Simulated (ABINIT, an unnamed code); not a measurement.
**CsHgF3 (Pm-3m): bands and cutoff in G0W0 with ABINIT**

Wanted: a converged G0W0 gap of CsHgF3 (Pm-3m), or an estimate of the limit.

Program: ABINIT 10.8.3. Level of theory: LDA and many-body steps on it, plane waves. Results are calculated unless marked as measured.

## (1) Starting point

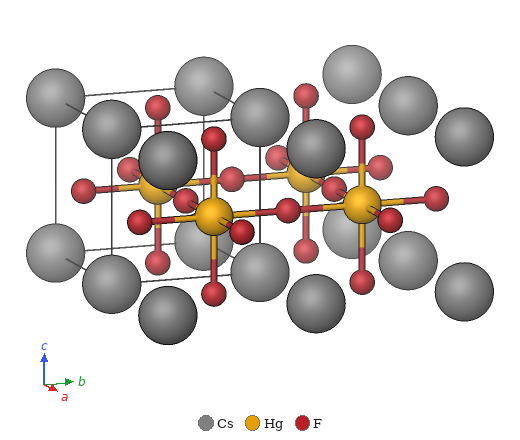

The starting structure, seen slightly off an axis (caesium grey, mercury orange, fluorine red). 2×2×1 cells are drawn. Some periodic images of atoms are drawn too.

The cell and positions come from the Crystallography Open Database and are kept as given unless a step says otherwise. Spin-orbit coupling is left out unless a step names it.

## (2) Empty states on the mesh, 2×2×2 mesh, 198 bands

This step: ABINIT 10.8.3; DFT, LDA, plane waves, norm-conserving pseudopotentials.

The sums over transitions need many empty states on a uniform mesh; this step solves for them.

run.abi

```
acell 3*1.0 Angstrom
rprim 
  4.570000000000 0.000000000000 0.000000000000
  0.000000000000 4.570000000000 0.000000000000
  0.000000000000 0.000000000000 4.570000000000
ntypat 3
znucl 55 80 9
natom 5
typat 1 2 3 3 3
xred 
  0.000000000000 0.000000000000 0.000000000000
  0.500000000000 0.500000000000 0.500000000000
  0.000000000000 0.500000000000 0.500000000000
  0.500000000000 0.000000000000 0.500000000000
  0.500000000000 0.500000000000 0.000000000000
pp_dirpath "pseudos"
pseudos "Cs.upf, Hg.upf, F.upf"
ecut 36
ngkpt 2 2 2
nshiftk 1
shiftk 0 0 0
kptopt 1
chksymbreak 0
iscf -2
irdden 1
istwfk *1
nband 198
nbdbuf 18
tolwfr 1e-09
nstep 60
prtvol 0
indata_prefix "in"
outdata_prefix "out"
tmpdata_prefix "tmp"
```

On the command line:

```bash
$ OMP_NUM_THREADS=1 mpirun -n 4 abinit run.abi > log
```

Numbers of over 12 decimals in the logs are rounded to 6 here.

What it wrote:

```text
.Version 10.8.3 of ABINIT. v10.8.2 released Aug 2026.

 Symmetries : space group Pm -3 m (#221); Bravais cP (primitive cubic)
[... echo of the input left out ...]
== DATASET  1 ==================================================================
-   mpi_nproc: 4, omp_nthreads: 1 (-1 if OMP is not activated)

--- !DatasetInfo
iteration_state: {dtset: 1, }
dimensions: {natom: 5, nkpt: 4, mband: 198, nsppol: 1, nspinor: 1, nspden: 1, mpw: 6704, }
cutoff_energies: {ecut:  36.0, pawecutdg:  -1.0, }
[...]
2.69730    2.69730    2.69897    2.69897    2.69897    2.71728    2.81623    2.81623
   2.81623    2.83585    2.83585    2.84245    2.84245    2.85040    2.86627    2.86659
   2.86659    2.86659    3.04349    3.04684    3.05521    3.06364
 prteigrs : prtvol=0 or 1, do not print more k-points.

== END DATASET(S) ==============================================================
================================================================================

 -outvars: echo values of variables after computation  --------
            nband         198
             nkpt           4
          spgroup         221
 [... the other variables as echoed above ...]

 Calculation completed.
```

It took 66 s on 4 MPI ranks of Arm Neoverse V1, shared host; peak memory 0.44 GiB; 4.4 min of CPU time.

This step gave:

```
gap                                                           : 0.4452 eV
k of the valence top                                          : 0.5, 0.5, 0
k of the conduction bottom                                    : 0, 0, 0
least direct gap                                              : 2.582 eV
k points computed                                             : 4
lowest point of the top converged band, above the valence top : 70.9586 eV
```

On this mesh the gap is 0.445 eV.

The density comes from a self-consistent run that is not shown.

## (3) Screening, 2×2×2 mesh, 44 bands, screening to 62.6 eV

The RPA dielectric matrix is built and inverted for each q.

This step: RPA screening on LDA, plane waves, norm-conserving pseudopotentials.

run.abi: that of step 2 with these lines changed.

```diff
@@ -23,10 +23,11 @@
 chksymbreak 0
-iscf -2
-irdden 1
 istwfk *1
-nband 198
-nbdbuf 18
-tolwfr 1e-09
-nstep 60
-prtvol 0
+occopt 1
+irdwfk 1
+optdriver 3
+nband 44
+ecuteps 2.3
+inclvkb 2
+awtr 1
+symchi 1
 indata_prefix "in"
```

What it wrote:

```text
.Version 10.8.3 of ABINIT. v10.8.2 released Aug 2026.

 Symmetries : space group Pm -3 m (#221); Bravais cP (primitive cubic)
[... echo of the input left out ...]
== DATASET  1 ==================================================================
-   mpi_nproc: 4, omp_nthreads: 1 (-1 if OMP is not activated)

--- !DatasetInfo
iteration_state: {dtset: 1, }
dimensions: {natom: 5, nkpt: 4, mband: 44, nsppol: 1, nspinor: 1, nspden: 1, mpw: 6704, }
cutoff_energies: {ecut:  36.0, pawecutdg:  -1.0, }
electrons: {nelect:   5.00000000E+01, charge:   0.00000000E+00, occopt:   1.00000000E+00, tsmear:   1.00000000E-02, }

 SCREENING: Calculation of the susceptibility and dielectric matrices

 Based on a program developped by R.W. Godby, V. Olevano, G. Onida, and L. Reining.
 Incorporated in ABINIT by V. Olevano, G.-M. Rignanese, and M. Torrent.
.Using double precision arithmetic ; gwpc =  8

[... cell and pseudopotentials left out ...]
--------------------------------------------------------------------------------

 ==== K-mesh for the wavefunctions ====
 Number of points in the irreducible wedge :     4
[... list of points left out ...]
 Together with 48 symmetry operations and time-reversal symmetry
 yields     8 points in the full Brillouin Zone.

 ==== Q-mesh for the screening function ====
 Number of points in the irreducible wedge :     4
[... list of points left out ...]
 Together with 48 symmetry operations and time-reversal symmetry
 yields     8 points in the full Brillouin Zone.

 setmesh: FFT mesh size selected  =    30x   30x   30
          total number of points  =        27000

 vcoul_init : cutoff-mode = AUXILIARY_FUNCTION
 q-points for optical limit:   1
     1)      0.000010    0.000020    0.000030

- screening: taking advantage of time-reversal symmetry
- Maximum band index for partially occupied states nbvw = 25
- Remaining bands to be divided among processors   nbcw = 19
- Number of bands treated by each node ~4

 Number of electrons calculated from density =   50.0000; Expected =   50.0000
 average of density, n =  0.077629
 r_s =    1.4542
 omega_plasma =   26.8762 [eV]

 calculating chi0 at frequencies [eV] :
  1    0.000000E+00    0.000000E+00
  2    0.000000E+00    2.687621E+01

--------------------------------------------------------------------------------
  q-point number  1        q = ( 0.000000, 0.000000, 0.000000) [r.l.u.]
--------------------------------------------------------------------------------
[... chi0 elements left out ...]
 For q-point:  0.000010 0.000020 0.000030
  dielectric constant =   3.1748
  dielectric constant without local fields =   3.3444

  Average fulfillment of the sum rule on Im[epsilon] for q-point    1 :     14.95  [%]
[... wings left out ...]
  q-point number  2        q = ( 0.500000, 0.000000, 0.000000) [r.l.u.]
--------------------------------------------------------------------------------
[... chi0 elements left out ...]
  Average fulfillment of the sum rule on Im[epsilon] for q-point    2 :     22.27  [%]

 [... 2 further q-points ...]
```

Wall time 7.4 s (4 MPI ranks); peak memory 0.83 GiB; 29 s of CPU time.

This step gave:

```
ε∞ with local fields, on this mesh, along the program's q direction : 3.175
the same without local fields                                       : 3.344
plasma frequency                                                    : 26.88 eV
plane waves in the screening matrix                                 : 93
```

Local fields lower ε∞ by 5 %. On a Γ-centred mesh this coarse the value itself is usually too large, while a short band sum pulls it down.

## (4) 44 bands, 62.6 eV

The self-energy is evaluated for the states that the input lists, and the levels follow from it, in one-shot runs by the linearised quasiparticle equation.

This step: G0W0 on LDA, plane waves, norm-conserving pseudopotentials.

run.abi: that of step 3 with these lines changed.

```diff
@@ -26,8 +26,17 @@
 irdwfk 1
-optdriver 3
+optdriver 4
 nband 44
+gwcalctyp 0
+ecutsigx 36
+symsigma 1
+nkptgw 2
+kptgw 
+  0.5000000000 0.5000000000 0.0000000000
+  0.0000000000 0.0000000000 0.0000000000
+bdgw 
+  23 27
+  23 28
 ecuteps 2.3
-inclvkb 2
-awtr 1
-symchi 1
+irdscr 1
+ppmodel 1
 indata_prefix "in"
```

What it wrote:

```text
.Version 10.8.3 of ABINIT. v10.8.2 released Aug 2026.

 Symmetries : space group Pm -3 m (#221); Bravais cP (primitive cubic)
[... echo of the input left out ...]
== DATASET  1 ==================================================================
-   mpi_nproc: 4, omp_nthreads: 1 (-1 if OMP is not activated)

--- !DatasetInfo
iteration_state: {dtset: 1, }
dimensions: {natom: 5, nkpt: 4, mband: 44, nsppol: 1, nspinor: 1, nspden: 1, mpw: 6704, }
cutoff_energies: {ecut:  36.0, pawecutdg:  -1.0, }
electrons: {nelect:   5.00000000E+01, charge:   0.00000000E+00, occopt:   1.00000000E+00, tsmear:   1.00000000E-02, }

 SIGMA: Calculation of the GW corrections

 Based on a program developped by R.W. Godby, V. Olevano, G. Onida, and L. Reining.
 Incorporated in ABINIT by V. Olevano, G.-M. Rignanese, and M. Torrent.
.Using double precision arithmetic ; gwpc =  8

[... cell and pseudopotentials left out ...]
--------------------------------------------------------------------------------

 ==== K-mesh for the wavefunctions ====
 Number of points in the irreducible wedge :     4
[... list of points left out ...]
 Together with 48 symmetry operations and time-reversal symmetry
 yields     8 points in the full Brillouin Zone.

 ==== Q-mesh for screening function ====
 Number of points in the irreducible wedge :     4
[... list of points left out ...]
 Together with 48 symmetry operations and time-reversal symmetry
 yields     8 points in the full Brillouin Zone.

 vcoul_init : cutoff-mode = AUXILIARY_FUNCTION
 q-points for optical limit:   1
     1)      0.000010    0.000020    0.000030
 setmesh: FFT mesh size selected  =    48x   48x   48
          total number of points  =       110592

 Number of electrons calculated from density =   50.0000; Expected =   50.0000
 average of density, n =  0.077629
 r_s =    1.4542
 omega_plasma =   26.8762 [eV]

 === KS Band Gaps ===
  >>>> For spin  1
   Minimum direct gap =   2.5823 [eV], located at k-point      :   0.0000  0.0000  0.0000
   Fundamental gap    =   0.4452 [eV], Top of valence bands at :   0.5000  0.5000  0.5000
                                       Bottom of conduction at :   0.0000  0.0000  0.0000
 SIGMA fundamental parameters:
 PLASMON POLE MODEL  1
 number of plane-waves for SigmaX                 6667
 number of plane-waves for SigmaC and W             93
 number of plane-waves for wavefunctions          6667
 number of bands                                    44
 number of independent spin polarizations            1
 number of spinorial components                      1
 number of k-points in IBZ                           4
 number of q-points in IBZ                           4
 number of symmetry operations                      48
 number of k-points in BZ                            8
 number of q-points in BZ                            8
 number of frequencies for dSigma/dE                 9
 frequency step for dSigma/dE [eV]                0.25
 number of omega for Sigma on real axis              0
 max omega for Sigma on real axis  [eV]           0.00
 zcut for avoiding poles [eV]                     0.10

 EPSILON^-1 parameters (SCR file):
 dimension of the eps^-1 matrix on file             93
 dimension of the eps^-1 matrix used                93
 number of plane-waves for wavefunctions          6667
 number of bands                                    44
 number of q-points in IBZ                           4
 number of frequencies                               2
 number of real frequencies                          1
 number of imag frequencies                          1

 matrix elements of self-energy operator (all in [eV])

 Perturbative Calculation

--- !SelfEnergy_ee
iteration_state: {dtset: 1, }
kpoint     : [   0.500,    0.500,    0.000, ]
spin       : 1
KS_gap     :    4.095
QP_gap     :    6.937
Delta_QP_KS:    2.841
data: !SigmaeeData |
     Band     E0 <VxcDFT>   SigX SigC(E0)      Z dSigC/dE  Sig(E)    E-E0       E
       23   0.449 -22.195 -29.534   5.668   0.750  -0.334 -23.448  -1.252  -0.803
       24   0.449 -22.195 -29.534   5.668   0.750  -0.334 -23.448  -1.252  -0.803
       25   2.484 -24.708 -29.992   4.369   0.782  -0.278 -25.424  -0.716   1.768
       26   6.579 -18.573 -13.877  -2.052   0.804  -0.244 -16.447   2.125   8.705
       27  10.255 -10.770  -5.905  -2.351   0.852  -0.173  -8.627   2.143  12.398

--- !SelfEnergy_ee
iteration_state: {dtset: 1, }
kpoint     : [   0.000,    0.000,    0.000, ]
spin       : 1
KS_gap     :    2.582
QP_gap     :    5.942
Delta_QP_KS:    3.360
data: !SigmaeeData |
     Band     E0 <VxcDFT>   SigX SigC(E0)      Z dSigC/dE  Sig(E)    E-E0       E
       23   0.347 -21.417 -28.704   5.644   0.745  -0.343 -22.640  -1.224  -0.877
       24   0.347 -21.417 -28.704   5.644   0.745  -0.343 -22.640  -1.224  -0.877
       25   0.347 -21.417 -28.704   5.644   0.745  -0.343 -22.640  -1.224  -0.877
       26   2.929 -13.755  -9.034  -2.183   0.842  -0.188 -11.618   2.136   5.066
       27   8.932  -8.337  -3.578  -2.437   0.866  -0.155  -6.327   2.010  10.942
       28   8.932  -8.337  -3.578  -2.437   0.866  -0.155  -6.327   2.010  10.942

== END DATASET(S) ==============================================================
================================================================================

 -outvars: echo values of variables after computation  --------
           etotal      0.0000000000E+00
            nband          44
             nkpt           4
          spgroup         221
 [... the other variables as echoed above ...]

 Calculation completed.
```

Run time: 5 s. Hardware: 4 MPI ranks; peak memory 0.22 GiB.

Numbers from this step:

* G0W0 gap on the points computed: 3.298 eV
* starting gap on the mesh: 0.4452 eV
* k of the valence top: 0.5, 0.5, 0
* k of the conduction bottom: 0, 0, 0
* Z at the valence top: 0.782
* Z at the conduction bottom: 0.842
* least direct G0W0 gap on the computed points: 5.943 eV

The gap on the mesh goes from 0.45 eV to 3.30 eV, a correction of +2.85 eV.

## (5) Screening, 2×2×2 mesh, 88 bands, screening to 114.3 eV

This step: RPA screening on LDA, plane waves, norm-conserving pseudopotentials.

run.abi: that of step 4 with these lines changed.

```diff
@@ -26,17 +26,8 @@
 irdwfk 1
-optdriver 4
-nband 44
-gwcalctyp 0
-ecutsigx 36
-symsigma 1
-nkptgw 2
-kptgw 
-  0.5000000000 0.5000000000 0.0000000000
-  0.0000000000 0.0000000000 0.0000000000
-bdgw 
-  23 27
-  23 28
-ecuteps 2.3
-irdscr 1
-ppmodel 1
+optdriver 3
+nband 88
+ecuteps 4.2
+inclvkb 2
+awtr 1
+symchi 1
 indata_prefix "in"
```

What it wrote:

```text
.Version 10.8.3 of ABINIT. v10.8.2 released Aug 2026.

 Symmetries : space group Pm -3 m (#221); Bravais cP (primitive cubic)
[... echo of the input left out ...]
== DATASET  1 ==================================================================
-   mpi_nproc: 4, omp_nthreads: 1 (-1 if OMP is not activated)

--- !DatasetInfo
iteration_state: {dtset: 1, }
dimensions: {natom: 5, nkpt: 4, mband: 88, nsppol: 1, nspinor: 1, nspden: 1, mpw: 6704, }
cutoff_energies: {ecut:  36.0, pawecutdg:  -1.0, }
electrons: {nelect:   5.00000000E+01, charge:   0.00000000E+00, occopt:   1.00000000E+00, tsmear:   1.00000000E-02, }

 SCREENING: Calculation of the susceptibility and dielectric matrices

 Based on a program developped by R.W. Godby, V. Olevano, G. Onida, and L. Reining.
 Incorporated in ABINIT by V. Olevano, G.-M. Rignanese, and M. Torrent.
.Using double precision arithmetic ; gwpc =  8

[... cell and pseudopotentials left out ...]
--------------------------------------------------------------------------------

 ==== K-mesh for the wavefunctions ====
 Number of points in the irreducible wedge :     4
[... list of points left out ...]
 Together with 48 symmetry operations and time-reversal symmetry
 yields     8 points in the full Brillouin Zone.

 ==== Q-mesh for the screening function ====
 Number of points in the irreducible wedge :     4
[... list of points left out ...]
 Together with 48 symmetry operations and time-reversal symmetry
 yields     8 points in the full Brillouin Zone.

 setmesh: FFT mesh size selected  =    32x   32x   32
          total number of points  =        32768

 vcoul_init : cutoff-mode = AUXILIARY_FUNCTION
 q-points for optical limit:   1
     1)      0.000010    0.000020    0.000030

- screening: taking advantage of time-reversal symmetry
- Maximum band index for partially occupied states nbvw = 25
- Remaining bands to be divided among processors   nbcw = 63
- Number of bands treated by each node ~15

 Number of electrons calculated from density =   50.0000; Expected =   50.0000
 average of density, n =  0.077629
 r_s =    1.4542
 omega_plasma =   26.8762 [eV]

 calculating chi0 at frequencies [eV] :
  1    0.000000E+00    0.000000E+00
  2    0.000000E+00    2.687621E+01

--------------------------------------------------------------------------------
  q-point number  1        q = ( 0.000000, 0.000000, 0.000000) [r.l.u.]
--------------------------------------------------------------------------------
[... chi0 elements left out ...]
 For q-point:  0.000010 0.000020 0.000030
  dielectric constant =   3.3567
  dielectric constant without local fields =   3.6031

  Average fulfillment of the sum rule on Im[epsilon] for q-point    1 :     38.82  [%]
[... wings left out ...]
  q-point number  2        q = ( 0.500000, 0.000000, 0.000000) [r.l.u.]
--------------------------------------------------------------------------------
[... chi0 elements left out ...]
  Average fulfillment of the sum rule on Im[epsilon] for q-point    2 :     48.31  [%]

 [... 2 further q-points ...]
```

Run time: 16 s. Hardware: 4 MPI ranks; peak memory 0.99 GiB.

Numbers from this step:

| Item | Value |
| --- | --- |
| ε∞ with local fields, on this mesh, along the program's q direction | 3.357 |
| the same without local fields | 3.603 |
| plasma frequency | 26.88 eV |
| plane waves in the screening matrix | 251 |

(Continued in part 2 of 2.)

[Paths, hosts, dates, memory and timing lines, banners, echoed tables and standing remarks are left out of the program output.]

[Logs are printed without paths, hosts, clocks, repeated set-up lines and the standing remarks that a program may print on its own settings, such as how far it seeks lower states.]

[Runs of the session that timed out or met a known fault of the program may be left out.]

[Hosts, paths, dates, database ids (printed as entryN), source tags and the programs' standing remarks are cut or masked in the printed files.]

[G0W0 gaps are taken among the corrected bands and points alone; a level outside them can change the order at an edge.]

[Where the unnamed code stands beside ABINIT at settings called matched, ABINIT's density can come from a denser mesh and the files from another edition; pairs whose starting gaps differed by over 0.03 eV were left out, so agreement reads better than it is.]
